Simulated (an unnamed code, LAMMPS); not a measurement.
# Charge trapping in glassy 29TiO2-71Al2O3 (mol %) (137 atoms)

Aim: add and remove one electron in glassy 29TiO2-71Al2O3 (mol %) (137 atoms), with atoms held and relaxed, and read trapping energy and localisation.

Method: Kohn-Sham DFT, RPBE, PAW (set soft_1), plane waves, in the unnamed code.

**1. The starting structure**

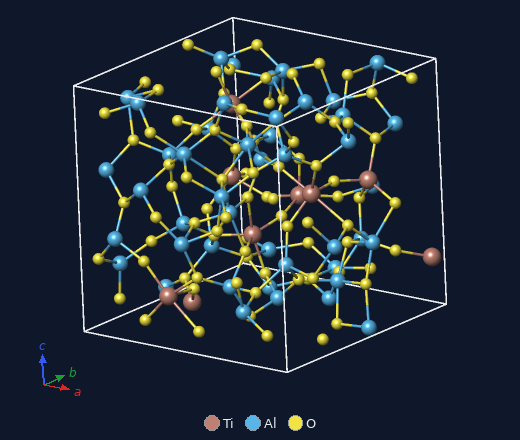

The cell as given, slightly off an axis (titanium pink, aluminium blue, oxygen yellow). Bonds to atoms that aren't drawn are left out. Some periodic images of atoms are drawn too.

The cell holds 137 atoms: 9 Ti, 44 Al and 84 O. Its edges and angles: a = 11.468 Å, b = 11.468 Å, c = 11.468 Å, α = 90.0°, β = 90.0°, γ = 90.0°. 137 atoms (9 Ti, 44 Al, 84 O) placed at random at 3.12 g/cm³, melted at 4000 K for 10 ps at fixed volume with the Morse and Coulomb pair potential with partial charges (Pedone, Malavasi, Menziani, Cormack and Segre, J. Phys. Chem. B 110, 11780 (2006)). Quenched from 4000 K to 300 K at 300 K/ps and fixed volume, held 10 ps at zero pressure.

What the set-up can't give: The quench rate of 300 K/ps is many orders above laboratory rates, so the cell is likely richer in defects and strain than a real sample. The network of bonds at the start is that of the classical potential that made the cell, and needn't be the one that DFT or experiment would give. Sampling is at Γ alone, for a cell whose shortest periodic width is 11 Å.

**2. Single point at the start**

A single point comes first, to see the forces before anything moves.

input.yaml

```yaml
crystal:
  lattice:
    - [11.46801, 0.0, 0.0]
    - [0.0, 11.46801, 0.0]
    - [0.0, 0.0, 11.46801]
  atoms:
    - { symbol: Ti, position: [0.44636, 0.80996, 0.40423] }
    - { symbol: Ti, position: [0.35196, 0.53261, 0.8367] }
    - { symbol: Ti, position: [0.143, 0.77369, 0.44239] }
    - { symbol: Ti, position: [0.78801, 0.45916, 0.56473] }
    - { symbol: Ti, position: [0.24947, 0.36501, 0.06092] }
    - { symbol: Ti, position: [0.83651, 0.75427, 0.54722] }
    - { symbol: Ti, position: [0.34705, 0.0984, 0.17453] }
    - { symbol: Ti, position: [0.44775, 0.50907, 0.32797] }
    - { symbol: Ti, position: [0.98311, 0.94497, 0.20459] }
    - { symbol: Al, position: [0.41451, 0.63999, 0.07069] }
    - { symbol: Al, position: [0.01426, 0.16218, 0.61508] }
    - { symbol: Al, position: [0.81618, 0.56459, 0.1851] }
    - { symbol: Al, position: [0.93485, 0.52048, 0.78503] }
    - { symbol: Al, position: [0.73841, 0.07176, 0.18183] }
    - { symbol: Al, position: [0.73417, 0.74201, 0.79584] }
    - { symbol: Al, position: [0.14277, 0.73984, 0.92897] }
    - { symbol: Al, position: [0.59961, 0.45911, 0.10892] }
    - { symbol: Al, position: [0.74244, 0.50381, 0.91774] }
    - { symbol: Al, position: [0.19813, 0.56285, 0.2265] }
    - { symbol: Al, position: [0.7387, 0.96358, 0.94877] }
    - { symbol: Al, position: [0.64476, 0.72047, 0.04262] }
    - { symbol: Al, position: [0.61014, 0.12731, 0.61409] }
    - { symbol: Al, position: [0.50971, 0.93407, 0.08453] }
    - { symbol: Al, position: [0.66985, 0.98355, 0.43059] }
    - { symbol: Al, position: [0.39646, 0.80315, 0.9039] }
    - { symbol: Al, position: [0.3561, 0.76019, 0.64492] }
    - { symbol: Al, position: [0.2312, 0.93907, 0.80889] }
    - { symbol: Al, position: [0.49494, 0.31389, 0.47898] }
    - { symbol: Al, position: [0.00164, 0.51459, 0.03935] }
    - { symbol: Al, position: [0.12615, 0.05895, 0.3815] }
    - { symbol: Al, position: [0.41208, 0.1512, 0.74811] }
    - { symbol: Al, position: [0.24703, 0.33651, 0.387] }
    [... 99 atom lines left out ...]
    - { symbol: O, position: [0.42625, 0.66048, 0.91894] }
    - { symbol: O, position: [0.02906, 0.59774, 0.69689] }
    - { symbol: O, position: [0.16991, 0.3705, 0.51624] }
    - { symbol: O, position: [0.59433, 0.77837, 0.75138] }
    - { symbol: O, position: [0.31379, 0.07164, 0.84152] }
    - { symbol: O, position: [0.33488, 0.27405, 0.15356] }
kpoints:
  mp_grid: { grid: [1, 1, 1] }
hamiltonian:
  xc: rpbe
  pseudopotentials: { kind: paw, paw: { folder: soft_1 } }
scf:
  occupations: { method: fixed }
output:
  forces: true
```

On the command line:

```
$ dft run input.yaml --threads 4 --pin off --max-ram 8192MiB --backend cpu --events-out ev --progress --plain --runs-dir out
```

Numbers of over 12 decimals in the logs are rounded to 6 here.

What it wrote:

```text
[...]
Pseudopotentials: kind: paw
Pseudopotential: Ti, paw, valence charge 12, recommended cutoff 420 eV (normal), soft_1/Ti.paw
Pseudopotential: Al, paw, valence charge 3, recommended cutoff 420 eV (normal), soft_1/Al.paw
Pseudopotential: O, paw, valence charge 6, recommended cutoff 420 eV (normal), soft_1/O.paw
[...]
Crystal: 137 atoms, lattice volume = 1508.218 Å³
Basis set: ecut = 420 eV, 29423 PW (Γ), exchange–correlation on 160×160×160 points (8 copies of the dense FFT grid, shifted against one another)
Bands: 509, of which v1, the nominal top of the filled ones, is band 372 counted from 1 (371 counted from 0)
Symmetry: 1 space group operations
Space group: P1 (ITA 1), of the structure as read, at distance tolerance 1.1e-4 Å
k-points: 1
[...]
Initial density: superposition of atomic densities (chi_scale 0.1, normalization cell, long waves kept (reshape's long-wave potential 0.81 eV rms))
Initial wavefunctions: pseudopotential atomic-orbital guess
[...]
SCF iter   1: F=—  HF=-94359.337383 eV  |F-HF|=—  |Δ(HF+E_count)|=         —  Δρ=1.23e-1  dr2=3.30e2  ethr=3.10e-3  ⟨swp⟩=4.0  Hψ=1459  notcnv=0  defer=134
preconditioner: auto → Resta (q_TF=auto, 2.425 Å⁻¹)  ε∞=4.0  [insulator: Δε(μ)=0.174 eV  Ē_g=14.229 eV  n_scr=364 (ndim 8)  ℏωp=24.8 eV  f_vac=0.011  ε∞_Penn≈4.0]
SCF iter   2: F=—  HF=-94299.761929 eV  |F-HF|=—  |Δ(HF+E_count)|=    5.96e1  Δρ=5.87e-2  dr2=5.28e1  ethr=3.10e-3  ⟨swp⟩=3.0  Hψ=910  notcnv=0  defer=132
SCF iter   3: F=—  HF=-94289.983361 eV  |F-HF|=—  |Δ(HF+E_count)|=    9.78e0  Δρ=3.22e-2  dr2=1.21e1  ethr=3.10e-3  ⟨swp⟩=2.0  Hψ=870  notcnv=0  defer=111
automatic band count: iteration 3 solves 488 bands in place of 509: the levels show a gap, and the empty bands left out lie too high to hold charge; the band table lists the bands solved (type scf.n_extra_bands for more)
SCF iter   4: F=—  HF=-94289.507049 eV  |F-HF|=—  |Δ(HF+E_count)|=   4.76e-1  Δρ=1.70e-2  dr2=4.70e0  ethr=1.62e-3  ⟨swp⟩=3.0  Hψ=787  notcnv=0  defer=110
SCF iter   5: F=—  HF=-94289.412812 eV  |F-HF|=—  |Δ(HF+E_count)|=   9.42e-2  Δρ=7.17e-3  dr2=7.89e-1  ethr=6.32e-4  ⟨swp⟩=3.0  Hψ=750  notcnv=0  defer=113
[...]
SCF iter  15: F=—  HF=-94289.642025 eV  |F-HF|=—  |Δ(HF+E_count)|=   4.71e-7  Δρ=5.19e-6  dr2=3.89e-7  ethr=3.23e-10  ⟨swp⟩=2.0  Hψ=735  notcnv=0  defer=110
SCF iter  16: F=-94289.642025 eV  HF=-94289.642025 eV  |F-HF|=3.78e-8  |Δ(HF+E_count)|=   1.40e-7  Δρ=2.32e-6  dr2=7.80e-8  ethr=1.34e-11  ⟨swp⟩=4.0  Hψ=1418  notcnv=0
SCF 1 converged in 16 iterations: F = -94289.642025 eV  dr2 = 7.80e-8
[...]
SCF converged after 16 iterations
Free energy (F): -94289.642025 eV
Harris-Foulkes:  -94289.642025 eV  (|F-HF|=3.78e-8)
Internal energy: -94289.642025 eV  (E = F + TS)
E sigma→0 (E₀):  -94289.642025 eV
Fermi energy:    6.180741 eV
--- Per-component energies (eV) ---
[...]
Σ components = -94289.642025   (vs F -94289.642025, Δ=0.00e0)
--- Forces (eV/Å), atoms counted from 1 ---
  atom   1  Ti    -1.64139359    -0.65983758    -0.10544884
  atom   2  Ti    -2.79569003     1.07099154    -1.26941035
  atom   3  Ti     0.56781064     0.16821452    -0.79122473
  atom   4  Ti     0.51763393    -1.14751101    -1.62069005
[...]
atom 137  O      0.31222864     0.79221960     0.11314126
  max |Σ_I F_I| component: 8.67e-5 eV/Å
```

Run time: 35 s. Hardware: 4 threads of Arm Neoverse V1, shared host; peak memory 2.1 GiB; 2.1 min of CPU time.

In the SCF lines HF is the Harris–Foulkes energy and dr2 the Hartree energy of the density residual, in eV; the loop may stop once dr2 is under the threshold and the program's other checks hold. Hψ counts applications of the Hamiltonian.

The r.m.s. force at the start is 1.1 eV/Å.

**3. Relaxation**

With the cell held, the atoms are moved downhill towards a nearby minimum.

input.yaml

```yaml
crystal:
  lattice:
    - [11.46801, 0.0, 0.0]
    - [0.0, 11.46801, 0.0]
    - [0.0, 0.0, 11.46801]
  atoms:
    [... the 137 atom lines of step 2 ...]
kpoints:
  mp_grid: { grid: [1, 1, 1] }
hamiltonian:
  xc: rpbe
  pseudopotentials: { kind: paw, paw: { folder: soft_1 } }
scf:
  occupations: { method: fixed }
output:
  forces: true
relax:
  f_tol: 0.05
  max_steps: 120
```

What it wrote:

```text
[...]
Crystal: 137 atoms, lattice volume = 1508.218 Å³
Basis set: ecut = 420 eV, 29423 PW (Γ), exchange–correlation on 160×160×160 points (8 copies of the dense FFT grid, shifted against one another)
Bands: 509, of which v1, the nominal top of the filled ones, is band 372 counted from 1 (371 counted from 0)
Symmetry: 1 space group operations
[...]
k-points: 1
[...]
SCF iter   1: F=—  HF=-94359.337383 eV  |F-HF|=—  |Δ(HF+E_count)|=         —  Δρ=1.23e-1  dr2=3.30e2  ethr=3.10e-3  ⟨swp⟩=4.0  Hψ=1459  notcnv=0  defer=134
[...]
SCF iter   5: F=—  HF=-94289.412826 eV  |F-HF|=—  |Δ(HF+E_count)|=   9.42e-2  Δρ=7.17e-3  dr2=7.89e-1  ethr=6.32e-4  ⟨swp⟩=3.0  Hψ=750  notcnv=0  defer=113
[...]
SCF iter  11: F=—  HF=-94289.641952 eV  |F-HF|=—  |Δ(HF+E_count)|=   3.45e-4  Δρ=6.77e-5  dr2=7.45e-5  ethr=5.90e-8  ⟨swp⟩=2.0  Hψ=722  notcnv=0  defer=114
SCF iter  12: F=-94289.642007 eV  HF=-94289.642011 eV  |F-HF|=3.69e-6  |Δ(HF+E_count)|=   5.92e-5  Δρ=4.15e-5  dr2=2.78e-5  ethr=8.40e-9  ⟨swp⟩=4.0  Hψ=1254  notcnv=0
SCF 1 converged in 12 iterations: F = -94289.642007 eV  dr2 = 2.78e-5
[...]
relax step   1: F+E_penalty+E_count = -94289.64200716 eV  Δ(F+E_penalty+E_count) = +0.000e0 eV  max|allowed force component| = 5.414e0 eV/Å  Δτ_max = 0.0000 Å  (12 SCF iters, dr2 threshold 6.25e-5 eV, accepted)
[... from here on, the SCF cycles and remarks between the steps are left out ...]
relax step   2: F+E_penalty+E_count = -94295.63645622 eV  Δ(F+E_penalty+E_count) = -5.994e0 eV  max|allowed force component| = 2.471e0 eV/Å  Δτ_max = 0.1401 Å  (8 SCF iters, dr2 threshold 1.00e-4 eV, accepted)
relax step   3: F+E_penalty+E_count = -94299.11516143 eV  Δ(F+E_penalty+E_count) = -3.479e0 eV  max|allowed force component| = 1.173e0 eV/Å  Δτ_max = 0.2000 Å  (9 SCF iters, dr2 threshold 1.00e-4 eV, accepted)
relax step   4: F+E_penalty+E_count = -94300.39908507 eV  Δ(F+E_penalty+E_count) = -1.284e0 eV  max|allowed force component| = 7.373e-1 eV/Å  Δτ_max = 0.1999 Å  (9 SCF iters, dr2 threshold 1.00e-4 eV, accepted)
relax step   5: F+E_penalty+E_count = -94300.87574788 eV  Δ(F+E_penalty+E_count) = -4.767e-1 eV  max|allowed force component| = 2.358e-1 eV/Å  Δτ_max = 0.2000 Å  (8 SCF iters, dr2 threshold 1.00e-4 eV, accepted)
relax step   6: F+E_penalty+E_count = -94301.12785047 eV  Δ(F+E_penalty+E_count) = -2.521e-1 eV  max|allowed force component| = 6.065e-1 eV/Å  Δτ_max = 0.2000 Å  (9 SCF iters, dr2 threshold 5.68e-6 eV, accepted)
relax step   7: F+E_penalty+E_count = -94301.20434976 eV  Δ(F+E_penalty+E_count) = -7.650e-2 eV  max|allowed force component| = 3.044e-1 eV/Å  Δτ_max = 0.1100 Å  (7 SCF iters, dr2 threshold 3.76e-5 eV, accepted)
relax step   8: F+E_penalty+E_count = -94301.33498795 eV  Δ(F+E_penalty+E_count) = -1.306e-1 eV  max|allowed force component| = 2.216e-1 eV/Å  Δτ_max = 0.1549 Å  (7 SCF iters, dr2 threshold 2.34e-5 eV, accepted)
relax step   9: F+E_penalty+E_count = -94301.41224838 eV  Δ(F+E_penalty+E_count) = -7.726e-2 eV  max|allowed force component| = 4.135e-1 eV/Å  Δτ_max = 0.1950 Å  (8 SCF iters, dr2 threshold 1.24e-5 eV, accepted)
relax step  10: F+E_penalty+E_count = -94301.48923237 eV  Δ(F+E_penalty+E_count) = -7.698e-2 eV  max|allowed force component| = 4.605e-1 eV/Å  Δτ_max = 0.2000 Å  (7 SCF iters, dr2 threshold 9.06e-5 eV, accepted)
relax step  11: F+E_penalty+E_count = -94301.51817014 eV  Δ(F+E_penalty+E_count) = -2.894e-2 eV  max|allowed force component| = 1.704e-1 eV/Å  Δτ_max = 0.2000 Å  (8 SCF iters, dr2 threshold 1.00e-4 eV, accepted)
relax step  12: F+E_penalty+E_count = -94301.54039603 eV  Δ(F+E_penalty+E_count) = -2.223e-2 eV  max|allowed force component| = 1.519e-1 eV/Å  Δτ_max = 0.0924 Å  (8 SCF iters, dr2 threshold 3.97e-6 eV, accepted)
relax step  13: F+E_penalty+E_count = -94301.55399233 eV  Δ(F+E_penalty+E_count) = -1.360e-2 eV  max|allowed force component| = 5.958e-2 eV/Å  Δτ_max = 0.0863 Å  (8 SCF iters, dr2 threshold 3.16e-6 eV, accepted)
relax step  14: F+E_penalty+E_count = -94301.55277621 eV  Δ(F+E_penalty+E_count) = +1.216e-3 eV  max|allowed force component| = 6.804e-2 eV/Å  Δτ_max = 0.0411 Å  (10 SCF iters, rejected (line search))
relax step  15: F+E_penalty+E_count = -94301.55589598 eV  Δ(F+E_penalty+E_count) = -1.904e-3 eV  max|allowed force component| = 2.794e-2 eV/Å  Δτ_max = 0.0155 Å  (9 SCF iters, accepted)
SCF converged after 9 iterations
Free energy (F): -94301.555896 eV
[...]
Internal energy: -94301.555896 eV  (E = F + TS)
E sigma→0 (E₀):  -94301.555896 eV
Fermi energy:    5.684072 eV
[...]
Σ components = -94301.555896   (vs F -94301.555896, Δ=0.00e0)
--- Forces (eV/Å), atoms counted from 1 ---
  atom   1  Ti     0.00502074    -0.01124330     0.01171706
  atom   2  Ti    -0.00020997     0.00059305    -0.00143461
  atom   3  Ti    -0.00444214    -0.00196311     0.01000375
  atom   4  Ti     0.00012654     0.00265046     0.01439499
[...]
atom 137  O     -0.01434234    -0.00018959    -0.00712238
  max |Σ_I F_I| component: 1.42e-4 eV/Å
--- Relaxed structure (15 steps of the walk, 14 accepted, 0 SCFs on fresh bases) ---
  F+E_penalty+E_count = -94301.55589598 eV   max|allowed force component| = 2.794e-2 eV/Å
  atoms:
    - { symbol: Ti, position: [0.441454, 0.801077, 0.385722] }
    - { symbol: Ti, position: [0.342567, 0.524038, 0.825458] }
    - { symbol: Ti, position: [0.147317, 0.770033, 0.432849] }
    - { symbol: Ti, position: [0.794926, 0.426304, 0.556829] }
[...]
- { symbol: O, position: [0.370290, 0.291376, 0.158283] }
```

Run time: 4.7 min. Hardware: 4 threads; peak memory 2.1 GiB; 18 min of CPU time.

The relaxation converged after 15 steps, 11.9 eV below its start, with a largest force component of 0.028 eV/Å.

(Continued in part 2 of 4.)

[Logs are printed without paths, hosts, clocks, repeated set-up lines and the standing remarks that a program may print on its own settings, such as how far it seeks lower states.]

[Hosts, paths, dates, database ids (printed as entryN), source tags and the programs' standing remarks are cut or masked in the printed files.]
